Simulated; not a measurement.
# Run report: TaAs, single-point calculation

- system: TaAs (I4₁md, 8 atoms in the cell)
- method: DFT PBEsol, scalar-relativistic, plane waves, PAW, no spin polarisation

The structure derives from a Materials Project entry. It belongs to a series of runs on one base structure; here: the relaxed cell repeated 2 times. Figures and captions count atoms from 1; the log counts them from 0 in places.

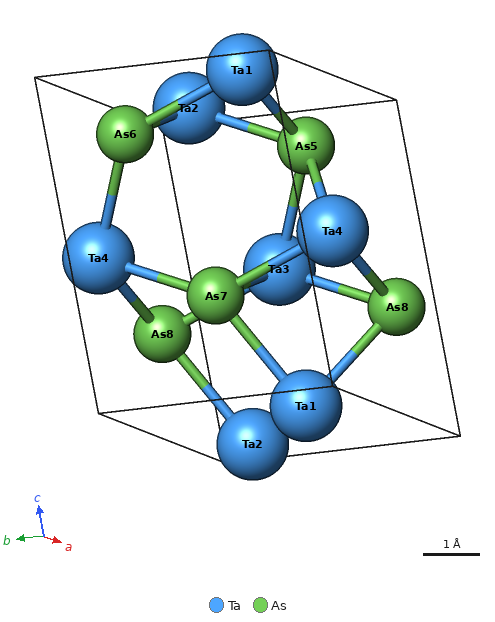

Figure 1. The structure (ball-and-stick view of the cell of the calculation, seen at an oblique angle; atoms are numbered from 1 in the order of the input). An atom can appear more than once, as a periodic image.

### Input
```yaml
crystal:
  lattice:
    - [-3.4287004766, 3.4287004766, 0.0]
    - [3.4287004766, 3.4287004766, 0.0]
    - [1.7143502383, -1.7143502383, -5.7911322125]
  atoms:
    - { symbol: Ta, position: [0.2496867461, 0.25, 0.9993734921] }
    - { symbol: Ta, position: [0.7496867461, 0.75, 0.9993734921] }
    - { symbol: Ta, position: [0.7496867461, 0.5, 0.4993734921] }
    - { symbol: Ta, position: [0.2496867461, 0.0, 0.4993734921] }
    - { symbol: As, position: [0.6677138339, 0.25, 0.8354276679] }
    - { symbol: As, position: [0.1677138339, 0.75, 0.8354276679] }
    - { symbol: As, position: [0.1677138339, 0.5, 0.3354276679] }
    - { symbol: As, position: [0.6677138339, 0.0, 0.3354276679] }
basis:
  ecutwfc: 420
kpoints:
  mp_grid: { grid: [8, 8, 8] }
hamiltonian:
  xc: pbesol
scf:
  occupations: { method: gaussian, width: 0.15 }
output:
  forces: true
  stress: true
  eigenvalues: true
  write_density: true
  write_potential: true
  elf: true
  volumetric_format: npy
```

Hardware: 2 threads of Arm Neoverse V1, 24 GiB of memory available, shared host.

Launch command:
```bash
dft run input.yaml --threads 2 --pin off --max-ram 5120MiB --backend cpu --events-out ev --progress --plain --runs-dir out
```

### The program's output
```
Engine: dft, aarch64-unknown-linux-gnu
Pseudopotentials: kind: paw
Pseudopotential: Ta, paw, valence charge 13, recommended cutoff 420 eV (normal), Ta.paw
Pseudopotential: As, paw, valence charge 15, recommended cutoff 420 eV (normal), As.paw
Functional definition: PBEsol
  exchange = pbesol_x
  correlation = pbesol_c
Crystal: 8 atoms, lattice volume = 136.161 Å³
Basis set: ecut = 420 eV, 2683 PW (Γ), exchange–correlation on 72×72×90 points (8 copies of the dense FFT grid, shifted against one another)
Bands: 68, of which v1, the nominal top of the filled ones, is band 56 counted from 1 (55 counted from 0)
Symmetry: 8 space group operations
Space group: I41md (ITA 109), of the structure as read, at distance tolerance 5.1e-5 Å
k-points: 105 of 512 (time reversal used)
Non-local potential: Ta, projectors of the file, l = 0: 3, l = 1: 2, l = 2: 2, l = 3: 1
Non-local potential: As, projectors of the file, l = 0: 2, l = 1: 2, l = 2: 3, l = 3: 1
PAW form: soft (Blöchl's): semilocal exchange-correlation on the pseudo side does not see the compensation charge
PAW frozen core: Ta, regenerated for the run's functional, and the local potential with it (the file was generated under x = pbe(κ = 0.804, μ = 0.2195149727645171), c = pbe(β = 0.06672455060314922))
PAW frozen core: As, regenerated for the run's functional, and the local potential with it (the file was generated under x = pbe(κ = 0.804, μ = 0.2195149727645171), c = pbe(β = 0.06672455060314922))
PAW one-centre angular grid: Ta, 590 points (default); XC on 64 Gauss nodes
PAW one-centre angular grid: As, 590 points (default); XC on 64 Gauss nodes
Initial density: superposition of atomic densities (neutral atoms: chi_scale 0, normalization atom), corrected by the library's trained network
Initial wavefunctions: pseudopotential atomic-orbital guess
Functional: x = pbesol(κ = 0.804, μ = 0.12345679012345678), c = pbesol(β = 0.046)
SCF iter   1: F=—  HF=-58483.014267 eV  |F-HF|=—  |Δ(HF+E_count)|=         —  Δρ=7.24e-3  dr2=4.93e-2  ethr=1.77e-3  ⟨swp⟩=5.3  Hψ=26149  notcnv=0
preconditioner: auto → Kerker (q_TF=auto, 2.641 Å⁻¹)  [metal: Δε(μ)=0.046 eV  Ē_g=7.657 eV  σ=0.150 eV  W_gap=0.17  n_scr=42 (ndim 8)  ℏωp=20.1 eV  f_vac=0.000  D(μ)=0.88/eV (n_scr^D=0)]
SCF iter   2: F=—  HF=-58483.007115 eV  |F-HF|=—  |Δ(HF+E_count)|=   7.15e-3  Δρ=4.10e-3  dr2=1.45e-2  ethr=4.41e-5  ⟨swp⟩=1.0  Hψ=8295  notcnv=0  defer=2
SCF iter   3: F=—  HF=-58483.005651 eV  |F-HF|=—  |Δ(HF+E_count)|=   1.46e-3  Δρ=6.22e-4  dr2=4.79e-4  ethr=1.30e-5  ⟨swp⟩=2.0  Hψ=8378  notcnv=0  defer=2
SCF iter   4: F=—  HF=-58483.005594 eV  |F-HF|=—  |Δ(HF+E_count)|=   5.77e-5  Δρ=1.36e-4  dr2=3.51e-5  ethr=4.27e-7  ⟨swp⟩=2.0  Hψ=12120  notcnv=0  defer=2
SCF iter   5: F=—  HF=-58483.005517 eV  |F-HF|=—  |Δ(HF+E_count)|=   7.62e-5  Δρ=7.92e-5  dr2=8.11e-6  ethr=3.13e-8  ⟨swp⟩=2.0  Hψ=12119  notcnv=0  defer=2
SCF iter   6: F=—  HF=-58483.005505 eV  |F-HF|=—  |Δ(HF+E_count)|=   1.28e-5  Δρ=1.94e-5  dr2=6.10e-7  ethr=7.24e-9  ⟨swp⟩=2.0  Hψ=8321  notcnv=0  defer=2
SCF iter   7: F=-58483.005504 eV  HF=-58483.005504 eV  |F-HF|=1.75e-9  |Δ(HF+E_count)|=   3.07e-7  Δρ=4.40e-6  dr2=2.35e-8  ethr=8.93e-11  ⟨swp⟩=12.3  Hψ=51041  notcnv=0
SCF 1 converged in 7 iterations: F = -58483.005504 eV  dr2 = 2.35e-8
  Residual-converged pass: ⟨swp⟩=1.0  Hψ=7561  notcnv=0  max |occ|·‖R‖ = 7.1e-9 eV (tolerance 1.0e-8 eV)  dr2=2.35e-8  dr2_onsite=3.89e-9  max |Δocc| = 1.1e-11
  greatest PAW one-centre occupation: 1.000 electrons in one spin orbital (limit 2), on the Ta atom at site 3 (counted from 0), in its partial waves of l = 0
```

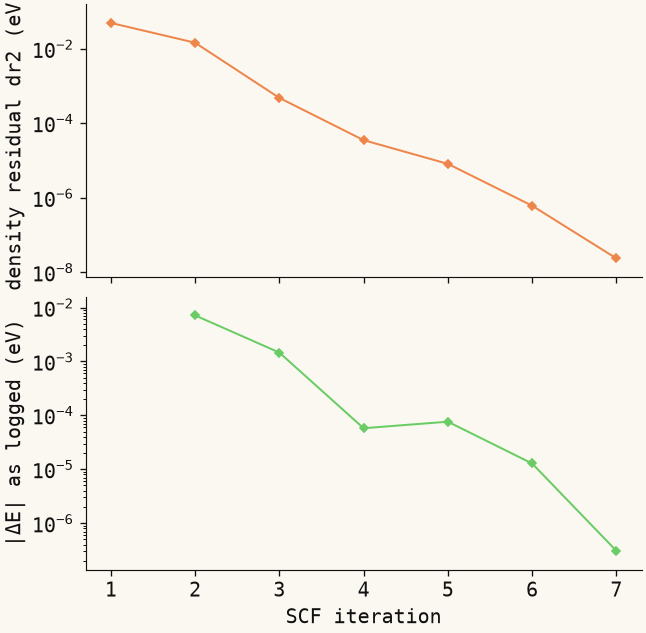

Figure 2. Convergence of the self-consistent field: density residual dr2 and size of the energy change against the SCF iteration. The residual falls at every step.

```
SCF converged after 7 iterations
Free energy (F): -58483.005504 eV
Harris-Foulkes:  -58483.005504 eV  (|F-HF|=1.75e-9)
Internal energy: -58482.995419 eV  (E = F + TS)
E sigma→0 (E₀):  -58483.000462 eV
Entropy (-TS):   -0.010085 eV (-1.261 meV/atom)
Fermi energy:    17.320602 eV
--- Per-component energies (eV) ---
  E_band       = -1072.962049
  E_kinetic    = 1891.614017
  E_local      = -7980.003018  (includes V_loc(G=0)·N_el)
  E_nonlocal   = -2601.325596
  E_hartree    = 4152.192466
  E_xc         = -1190.298415
  E_vxc        = -1142.579147  (∫ρ·V_xc dr)
  E_paw        = -40267.341209  (= ΣΔE_a)
  E_vpaw       = 454.944955  (= ΣTr[D̂ρ^β])
  E_aug_tail   = 0.000554  (compensation charges beyond the density's cutoff)
  E_ewald      = -12492.554518
  E_core_change = 4.720301  (= ΣΔE_core)
  E_smearing   = -0.010085  (= −TS)
  E_closure    = 0.000000  (closes the sum)
  Σ components = -58483.005504   (vs F -58483.005504, Δ=0.00e0)
--- Forces (eV/Å), atoms counted from 1 ---
  atom   1  Ta     0.00000000    -0.00000000    -0.00184128
  atom   2  Ta     0.00000000    -0.00000000    -0.00184128
  atom   3  Ta    -0.00000000     0.00000000    -0.00184128
  atom   4  Ta    -0.00000000    -0.00000000    -0.00184128
  atom   5  As     0.00000000    -0.00000000     0.00184996
  atom   6  As     0.00000000    -0.00000000     0.00184996
  atom   7  As    -0.00000000    -0.00000000     0.00184996
  atom   8  As    -0.00000000    -0.00000000     0.00184996
  max |Σ_I F_I| component: 3.47e-5 eV/Å
--- Stress (GPa, compression-positive) ---
       -0.011679       0.000067       0.000000
        0.000067      -0.011679       0.000000
       -0.000000       0.000000       0.047357
  P = ⅓ Tr σ = 0.0080 GPa (0.080 kbar)
--- Band table (eV; the first three rows and the last of 105) ---
  k-point 0: bands = ["-50.8913", "-50.8793", "-50.8759", "-50.8759", "-18.4604", "-18.4604", "-18.4286", "-18.4286", "-18.4048", "-18.4048", "-18.3955", "-18.3927", "-18.3873", "-18.3873", "-18.3797", "-18.3777", "-18.3773", "-18.3773", "-18.3751", "-18.3730", "-18.3730", "-18.3653", "-18.3567", "-18.3567", "-17.5952", "-17.5952", "-17.5129", "-17.4357", "-17.4357", "-17.4261", "-17.4261", "-17.3048", "-17.3048", "-17.2820", "-17.2820", "-17.2357", "3.1746", "5.7966", "6.0208", "6.0208", "10.2539", "11.6782", "11.6782", "12.1573", "12.1573", "14.1172", "14.1172", "14.1480", "14.8034", "14.8034", "14.9129", "15.3557", "15.6648", "15.6648", "16.1751", "16.1751", "18.2242", "18.9327", "19.7475", "20.1844", "20.1844", "20.4780", "20.4780", "20.4856", "20.4856", "20.8054", "21.2754", "21.2754"]
  k-point 1: bands = ["-50.8909", "-50.8797", "-50.8759", "-50.8759", "-18.4604", "-18.4604", "-18.4297", "-18.4297", "-18.4042", "-18.4042", "-18.3950", "-18.3924", "-18.3883", "-18.3883", "-18.3796", "-18.3778", "-18.3759", "-18.3759", "-18.3752", "-18.3726", "-18.3726", "-18.3662", "-18.3567", "-18.3567", "-17.5952", "-17.5952", "-17.5025", "-17.4384", "-17.4384", "-17.4261", "-17.4261", "-17.3024", "-17.3024", "-17.2820", "-17.2820", "-17.2464", "3.2451", "5.6308", "6.0208", "6.0208", "10.4853", "11.6667", "11.6667", "12.1737", "12.1737", "14.0615", "14.1103", "14.1103", "14.7108", "14.7108", "14.8276", "15.2973", "15.7956", "15.7956", "16.1763", "16.1763", "18.2484", "18.9024", "19.9535", "20.1902", "20.1902", "20.3176", "20.3457", "20.3457", "20.4841", "20.4841", "21.2718", "21.2718"]
  k-point 2: bands = ["-50.8895", "-50.8810", "-50.8759", "-50.8759", "-18.4605", "-18.4605", "-18.4322", "-18.4322", "-18.4035", "-18.4035", "-18.3936", "-18.3916", "-18.3893", "-18.3893", "-18.3794", "-18.3780", "-18.3754", "-18.3727", "-18.3727", "-18.3723", "-18.3723", "-18.3685", "-18.3567", "-18.3567", "-17.5952", "-17.5952", "-17.4729", "-17.4444", "-17.4444", "-17.4262", "-17.4262", "-17.2970", "-17.2970", "-17.2820", "-17.2820", "-17.2769", "3.4524", "5.2210", "6.0208", "6.0208", "11.0881", "11.6559", "11.6559", "12.1895", "12.1895", "13.8378", "14.1034", "14.1034", "14.5468", "14.5468", "14.6388", "15.0366", "16.0583", "16.0583", "16.1776", "16.1776", "18.3183", "18.8179", "19.9861", "20.0679", "20.0679", "20.1960", "20.1960", "20.4227", "20.4824", "20.4824", "21.2680", "21.2680"]
  k-point 104: bands = ["-50.8834", "-50.8834", "-50.8776", "-50.8776", "-18.4545", "-18.4545", "-18.4242", "-18.4242", "-18.4213", "-18.4213", "-18.4066", "-18.4066", "-18.3899", "-18.3899", "-18.3800", "-18.3800", "-18.3680", "-18.3680", "-18.3659", "-18.3659", "-18.3633", "-18.3633", "-18.3623", "-18.3623", "-17.6320", "-17.6320", "-17.4734", "-17.4734", "-17.4104", "-17.4104", "-17.3840", "-17.3840", "-17.2812", "-17.2812", "-17.2542", "-17.2542", "5.5097", "5.5097", "5.8607", "5.8607", "9.9295", "9.9295", "11.1934", "11.1934", "13.2719", "13.2719", "13.7939", "13.7939", "14.8459", "14.8459", "15.1308", "15.1308", "15.5626", "15.5626", "17.2508", "17.2508", "17.3063", "17.3063", "18.9623", "18.9623", "19.6339", "19.6339", "19.9249", "19.9249", "20.4752", "20.4752", "20.9108", "20.9108"]
```

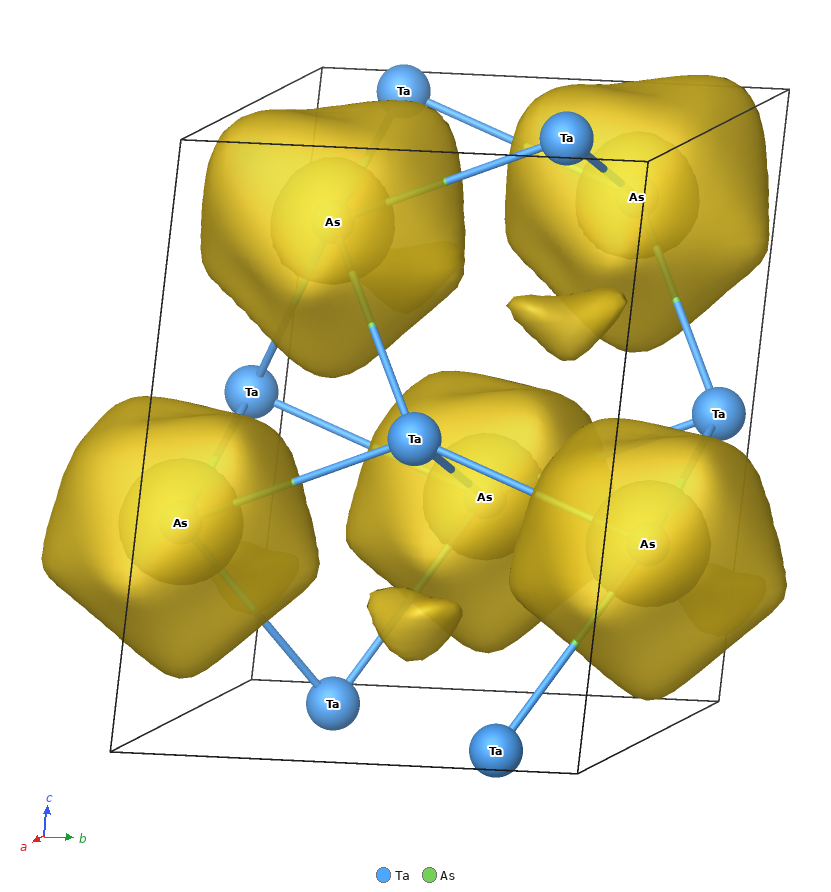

Figure 3. Isosurface of the electron localisation function at 0.5 (yellow), seen slightly off an axis. Only the valence region is drawn (cores and ρ < 0.01 e/Å³ removed). Sticks mark near contacts. The outline is the calculation cell. Along the contacts the grid gives the following. Ta–As (2.59 Å): the ELF is about 0.40 at the midpoint; no shared pair; the contact is polar. In a PAW calculation such maps are meaningful between the atoms, not at the nuclei.

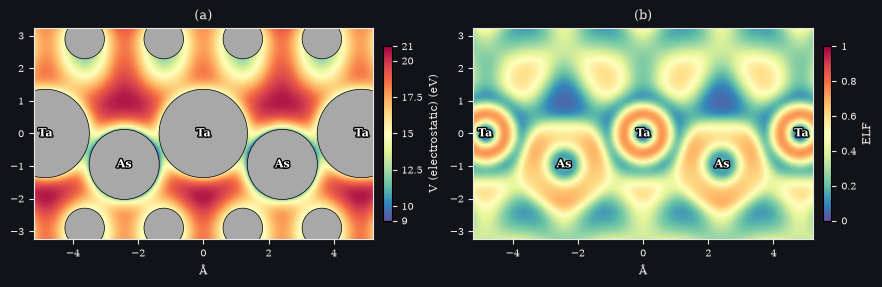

Figure 4. (a) electrostatic potential energy of an electron; (b) ELF on the (010) plane of the calculation cell. Grey discs, where drawn, cover atomic cores. The section cuts through Ta and As sites. Ta–As (2.60 Å): the ELF is about 0.45 at the midpoint (a polar contact without a shared pair, in a metal). The ELF has a maximum of about 0.60 in the space between the atoms. The strong features right at Ta lie inside the PAW spheres (semicore, d or f shells) and say nothing about bonding. Outside the cores the potential energy rises away from the atoms and is highest about 1.9 Å from the nearest atoms; outside the discs it spans about 11 eV, and its zero is arbitrary.

### Results in brief

- outcome: converged
- space group (tolerance 0.01 Å): I4₁md (109)
- electrons treated: 112
- free energy: −58483.0055 eV
- Fermi energy: 17.321 eV
- gap on the k-point mesh: none (metallic)
- pressure: 0.01 GPa
- largest force (length of the vector): 0.002 eV/Å
- wall time: 81 s (CPU time 2.7 min)
- peak memory: 0.88 GiB

Spin–orbit coupling is left out, which matters for Ta.
